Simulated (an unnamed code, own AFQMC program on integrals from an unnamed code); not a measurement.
# SnF4 (singlet): AFQMC on the coupled-cluster ladder at scale of all distances = 2.389, def2-SVP

Aim: compute SnF4 (singlet) with auxiliary-field quantum Monte Carlo on the same integrals as coupled cluster, and set the energies side by side.

Computed with the unnamed code, Gaussian basis, and an in-house AFQMC program on its integrals; all values are calculated. Level: def2-SVP, frozen cores.

Plan: CCSD(T) on RHF; PBE (unrestricted); r2SCAN (unrestricted); PBE0 (unrestricted); B3LYP (unrestricted); wB97M-V (unrestricted); B2PLYP (unrestricted); UHF; CCSD(T) on UHF; Phaseless AFQMC, CISD trial on UHF.

12 further runs of the same task are left out: 3 that didn't finish, 9 set aside as unsound or not needed.

## Step 1: The system

The geometry derives from a PBE0/def2-TZVP stationary point (not a proven minimum). All distances are scaled together. No spin-orbit coupling is included. Elements past krypton take def2 core potentials.

5 atoms, charge 0, spin multiplicity 1.

Atoms are counted from 1 here; the program's logs count them from 0.

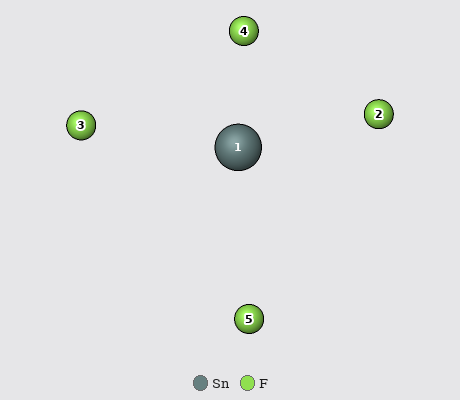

The structure; tin teal, fluorine green; atoms are numbered from 1 in the order of the file.

## Step 2: CCSD(T) on RHF

in.yaml reads:

```yaml
crystal:
  periodic: [false, false, false]
  atoms:
    - {symbol: Sn, position_ang: [0.000000, 0.000000, 0.000000]}
    - {symbol: F, position_ang: [2.586389, 2.589198, 2.589344]}
    - {symbol: F, position_ang: [-2.597333, -2.580313, 2.587258]}
    - {symbol: F, position_ang: [-2.579272, 2.587411, -2.598214]}
    - {symbol: F, position_ang: [2.590216, -2.596296, -2.578388]}
basis:
  gaussian: {orbitals: def2-SVP}
magnetization: {spin_polarized: false}
correlation: {method: ccsd_t, electrons: outside_noble_gas, hamiltonian_folder: ham}
```

Command:

```bash
> dft run in.yaml --threads 1 --pin off --events-out ev --progress --plain --max-ram 16896MiB --backend cuda --devices 0, --max-vram 18GiB
```

Output (excerpt; [...] marks lines left out):

```text
Functional definition: HF
  name "HF"
  cite "Fock, Z. Phys. 61, 126 (1930) doi:10.1007/BF01340294"
  parent pbe
[...]
850 factors; integrals over basis functions are off by at most 1.1e-4 eV
[...]
mean field -16594.23704310 eV, -609.8269633561 hartree, gradient 2.9e-6 eV, S^2 0.000000; 32 other end points of the search recorded, 0 dependent functions left out; unrestricted orbitals would lower it
[...]
determinant -16594.23704310 eV, -609.8269633561 hartree, with singles and doubles -16621.87946929 eV, -610.8428037819 hartree
determinant -16594.14958101 eV, -609.8237491837 hartree, with singles and doubles -16621.61124600 eV, -610.8329467576 hartree
determinant -16594.12161228 eV, -609.8227213517 hartree, with singles and doubles -16621.57174030 eV, -610.8314949501 hartree
determinant -16594.07217149 eV, -609.8209044360 hartree, with singles and doubles -16621.29250788 eV, -610.8212333478 hartree
determinant -16594.00508797 eV, -609.8184391622 hartree, with singles and doubles -16621.14245686 eV, -610.8157190747 hartree
determinant -16593.87172401 eV, -609.8135381272 hartree, with singles and doubles -16620.36419960 eV, -610.7871186478 hartree
determinant -16593.87037362 eV, -609.8134885012 hartree, with singles and doubles -16620.35457984 eV, -610.7867651281 hartree
determinant -16593.84257785 eV, -609.8124670255 hartree, with singles and doubles -16620.14760230 eV, -610.7791588438 hartree
determinant -16592.84033448 eV, -609.7756352611 hartree, with no singles and doubles
determinant -16592.30708990 eV, -609.7560388840 hartree, with no singles and doubles
determinant -16592.30523105 eV, -609.7559705725 hartree, with no singles and doubles
determinant -16591.01736525 eV, -609.7086423774 hartree, with no singles and doubles
determinant -16587.21443414 eV, -609.5688872370 hartree, with no singles and doubles
determinant -16594.23704310 eV, -609.8269633561 hartree, with singles and doubles -16623.42165753 eV, -610.8994781542 hartree
determinant -16594.14958101 eV, -609.8237491837 hartree, with no singles and doubles
determinant -16594.12161228 eV, -609.8227213517 hartree, with no singles and doubles
unrestricted determinant -16611.83929725 eV, -610.4738342649 hartree, S^2 3.0124
13 core orbitals not correlated: weight in the atoms' cores, before any rotation towards them, 1.000 or more for the frozen orbitals, at most 0.000 for the correlated occupied ones
reference -16594.23704310 eV, -609.8269633561 hartree; 16, 16 occupied and 53, 53 virtual orbitals, 850 factors
second order -44.71094639 eV of doubles, -0.00000000 eV of singles
cycle   1  -25.64254313 eV  change    -3.2e0 eV  update   1.5e-1
[...]
cycle  33  -29.18461746 eV  change    8.7e-7 eV  update   4.9e-6
perturbative correction -17.23259332 eV, -0.6332861239 hartree
WARN: the results are in doubt because among natural orbitals full CI differs from the method by +12.624 eV
Total energy: -16640.65425388 eV, -611.5327643896 hartree
In doubt: among natural orbitals full CI differs from the method by +12.624 eV
```

Run time: 44 s. Hardware: 1 × NVIDIA H100 80GB HBM3 with 1 thread of AMD EPYC 7R13 (Zen 3), shared host; peak host memory 1.8 GiB.

From the report: correlation -46.4172 eV; T1 0.128; largest double amplitude 0.25. The program marks this result as in doubt; its last lines say why.

This run also writes the integrals to the folder ham.

## Step 3: PBE (unrestricted)

in.yaml: that of step 2 with these lines changed.

```diff
@@ -10,3 +10,4 @@
   gaussian: {orbitals: def2-SVP}
-magnetization: {spin_polarized: false}
-correlation: {method: ccsd_t, electrons: outside_noble_gas, hamiltonian_folder: ham}
+magnetization: {spin_polarized: true, initial_magnetization: 0}
+hamiltonian: {xc: {name: PBE}}
+output: {orbitals: {seedname: orbitals}}
```

Command:

```bash
> dft run in.yaml --threads 1 --pin off --events-out ev --progress --plain --max-ram 5632MiB --backend cpu
```

Output (excerpt; [...] marks lines left out):

```text
Functional definition: PBE
  name "PBE"
  cite "Perdew, Burke & Ernzerhof, Phys. Rev. Lett. 77, 3865 (1996) doi:10.1103/PhysRevLett.77.3865"
  parent pbe
[...]
883 factors; their error is unknown
[...]
mean field -16666.65873845 eV, -612.4884115710 hartree, gradient 1.0e-6 eV, S^2 1.930239; 19 other end points of the search recorded, 0 dependent functions left out
reference -16666.65877111 eV, -612.4884127713 hartree; 29, 29 occupied and 53, 53 virtual orbitals, 883 factors
Total energy: -16666.65877111 eV, -612.4884127713 hartree
```

It took 1.9 min on 1 thread of AMD EPYC 7R13 (Zen 3), shared host; peak memory 1.8 GiB.

From the report: ⟨S²⟩ of the determinant 1.930 (pure singlet: 0.00). The determinant is far from a pure spin state, so its energy mixes those of several spin states (harmless only where they are near-degenerate, as at dissociation).

## Step 4: r2SCAN (unrestricted)

in.yaml: that of step 3 with these lines changed.

```diff
@@ -11,3 +11,2 @@
 magnetization: {spin_polarized: true, initial_magnetization: 0}
-hamiltonian: {xc: {name: PBE}}
-output: {orbitals: {seedname: orbitals}}
+hamiltonian: {xc: {name: r2SCAN}}
```

Launched as before.

Output (excerpt; [...] marks lines left out):

```text
Functional definition: r2SCAN
  name "r2SCAN"
  cite "Furness, Kaplan, Ning, Perdew & Sun, J. Phys. Chem. Lett. 11, 8208 (2020) doi:10.1021/acs.jpclett.0c02405"
  cite "Furness, Kaplan, Ning, Perdew & Sun, J. Phys. Chem. Lett. 11, 9248 (2020) doi:10.1021/acs.jpclett.0c03077"
  parent r2scan
[...]
883 factors; their error is unknown
[...]
mean field -16674.37211715 eV, -612.7718730100 hartree, gradient 5.8e-7 eV, S^2 2.210540; 14 other end points of the search recorded, 0 dependent functions left out
reference -16674.37212975 eV, -612.7718734728 hartree; 29, 29 occupied and 53, 53 virtual orbitals, 883 factors
Total energy: -16674.37212975 eV, -612.7718734728 hartree
```

Wall time 3.4 min (1 thread of AMD EPYC 7R13 (Zen 3), shared host); peak memory 1.8 GiB.

From the report: ⟨S²⟩ of the determinant 2.211 (pure singlet: 0.00). The determinant is far from a pure spin state, so its energy mixes those of several spin states (harmless only where they are near-degenerate, as at dissociation).

## Step 5: PBE0 (unrestricted)

in.yaml: that of step 4 with these lines changed.

```diff
@@ -11,2 +11,3 @@
 magnetization: {spin_polarized: true, initial_magnetization: 0}
-hamiltonian: {xc: {name: r2SCAN}}
+hamiltonian: {xc: {name: PBE0}}
+output: {orbitals: {seedname: orbitals}}
```

Launched as before.

Output (excerpt; [...] marks lines left out):

```text
Functional definition: PBE0
  name "PBE0"
  cite "Adamo & Barone, J. Chem. Phys. 110, 6158 (1999) doi:10.1063/1.478522"
  cite "Perdew, Burke & Ernzerhof, Phys. Rev. Lett. 77, 3865 (1996) doi:10.1103/PhysRevLett.77.3865"
  parent pbe
[...]
850 factors; integrals over basis functions are off by at most 1.1e-4 eV
[...]
mean field -16666.42840854 eV, -612.4799471030 hartree, gradient 2.9e-7 eV, S^2 2.491331; 17 other end points of the search recorded, 0 dependent functions left out
reference -16666.42843806 eV, -612.4799481878 hartree; 29, 29 occupied and 53, 53 virtual orbitals, 850 factors
Total energy: -16666.42843806 eV, -612.4799481878 hartree
```

It took 3 min on 1 thread of AMD EPYC 7R13 (Zen 3), shared host; peak memory 1.8 GiB.

From the report: ⟨S²⟩ of the determinant 2.491 (pure singlet: 0.00). The determinant is far from a pure spin state, so its energy mixes those of several spin states (harmless only where they are near-degenerate, as at dissociation).

## Step 6: B3LYP (unrestricted)

in.yaml: that of step 5 with these lines changed.

```diff
@@ -11,3 +11,2 @@
 magnetization: {spin_polarized: true, initial_magnetization: 0}
-hamiltonian: {xc: {name: PBE0}}
-output: {orbitals: {seedname: orbitals}}
+hamiltonian: {xc: {name: B3LYP}}
```

Same command.

Output (excerpt; [...] marks lines left out):

```text
Functional definition: B3LYP
  name "B3LYP"
  cite "Stephens, Devlin, Chabalowski & Frisch, J. Phys. Chem. 98, 11623 (1994) doi:10.1021/j100096a001"
  cite "Becke, Phys. Rev. A 38, 3098 (1988) doi:10.1103/PhysRevA.38.3098"
  cite "Lee, Yang & Parr, Phys. Rev. B 37, 785 (1988) doi:10.1103/PhysRevB.37.785"
  cite "Vosko, Wilk & Nusair, Can. J. Phys. 58, 1200 (1980) doi:10.1139/p80-159"
[...]
850 factors; integrals over basis functions are off by at most 1.1e-4 eV
[...]
mean field -16678.64427691 eV, -612.9288719853 hartree, gradient 4.3e-6 eV, S^2 2.259896; 16 other end points of the search recorded, 0 dependent functions left out
reference -16678.64451692 eV, -612.9288808055 hartree; 29, 29 occupied and 53, 53 virtual orbitals, 850 factors
Total energy: -16678.64451692 eV, -612.9288808055 hartree
```

Run time: 2.2 min. Hardware: 1 thread of AMD EPYC 7R13 (Zen 3), shared host; peak memory 1.8 GiB.

From the report: ⟨S²⟩ of the determinant 2.260 (pure singlet: 0.00). The determinant is far from a pure spin state, so its energy mixes those of several spin states (harmless only where they are near-degenerate, as at dissociation).

## Step 7: wB97M-V (unrestricted)

in.yaml: that of step 6 with these lines changed.

```diff
@@ -11,2 +11,3 @@
 magnetization: {spin_polarized: true, initial_magnetization: 0}
-hamiltonian: {xc: {name: B3LYP}}
+hamiltonian: {xc: {name: wB97M-V}}
+output: {orbitals: {seedname: orbitals}}
```

Same command.

Output:

```text
Functional definition: wB97M-V
  name "wB97M-V"
  cite "Mardirossian & Head-Gordon, J. Chem. Phys. 144, 214110 (2016) doi:10.1063/1.4952647"
  cite "Becke, J. Chem. Phys. 107, 8554 (1997) doi:10.1063/1.475007"
  cite "Vydrov & Van Voorhis, J. Chem. Phys. 133, 244103 (2010) doi:10.1063/1.3521275"
  # Of w^i u^j: cxij and so on, Table III.
  parameter omega = 0.3/bohr
  parameter cx = 0.15
  parameter cx01 = 1.007
  parameter cx10 = 0.259
  parameter css00 = 0.443
  parameter css04 = -1.437
  parameter css10 = -4.535
  parameter css20 = -3.390
  parameter css43 = 4.278
  parameter cos00 = 1.000
  parameter cos10 = 1.358
  parameter cos20 = 2.924
  parameter cos21 = -8.812
  parameter cos60 = -1.390
  parameter cos61 = 9.142
  parameter b = 6.0
  parameter c = 0.01
  gx(w, u) = 1 - cx + cx01*u + cx10*w
  gss(w, u) = css00 + css04*u^4 + css10*w + css20*w^2 + css43*w^4*u^3
  gos(w, u) = cos00 + cos10*w + (cos20 + cos21*u)*w^2 + (cos60 + cos61*u)*w^6
  exchange = spin_sum(e_x_unif_sr(omega)*gx(b97_w, b97_u_x)) + cx*exact_x_sr(omega) + exact_x_lr(omega)
  correlation = spin_sum(e_c_pw_mod_same_spin*gss(b97_w, b97_u_same))
      + integral(e_c_pw_mod_opposite_spin*gos(b97_w_opposite, b97_u_opposite)) + vv10(b, c)
850 factors; integrals over basis functions are off by at most 1.1e-4 eV
175 factors; integrals over basis functions are off by at most 6.1e-5 eV
mean field evaluation 1: about -16655.3647 eV, gradient 4.1e1 eV
mean field evaluation 2: about -16376.5435 eV, gradient 1.4e2 eV
mean field evaluation 4: about -16656.0768 eV, gradient 3.5e1 eV
mean field evaluation 8: about -16657.3632 eV, gradient 2.9e1 eV
mean field evaluation 16: about -16671.4718 eV, gradient 1.5e0 eV
mean field evaluation 32: about -16671.5574 eV, gradient 9.5e-5 eV
mean field evaluation 64: about -16671.5574 eV, gradient 2.5e-5 eV
mean field evaluation 96: about -16671.3144 eV, gradient 2.0e-1 eV
Error: SIGTERM received: run cancelled behind 120 evaluations of the mean field
```

It took 5 min on 1 thread of AMD EPYC 7R13 (Zen 3), shared host.

The run was cut at its time limit; it gives no energy for the table.

(Part 1 of 2 ends here.)
